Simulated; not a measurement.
# Structure of Sr₂RuO₄

Sr₂RuO₄, tetragonal, space group I4/mmm (No. 139), a = 3.830 Å and c = 12.674 Å. The picture shows the structure after relaxing cell and atoms with PBEsol.

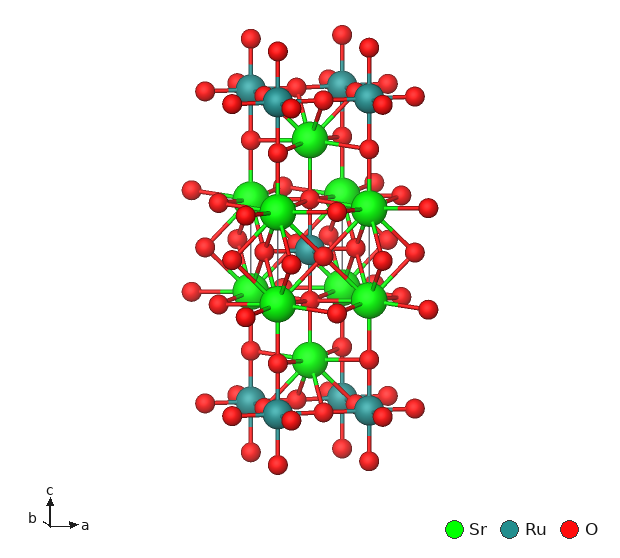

Atoms beyond the cell are drawn where they complete the neighbours of those inside.

## Questions

1. How many O atoms surround each Sr, and how far away?
2. By how many O atoms is Ru surrounded, and in which shape?

## Answers

1. Nine O, one at 2.41 Å and eight at 2.68–2.72 Å.
2. Six O, at the corners of a distorted octahedron, four at 1.92 Å and two at 2.06 Å.

The run (cell relaxation, PBEsol, Sr2RuO4, 7 atoms, k-mesh 12×12×12, cutoff 1142.9 eV) took 4.1 min on 4 threads of Arm Neoverse V1, shared host.
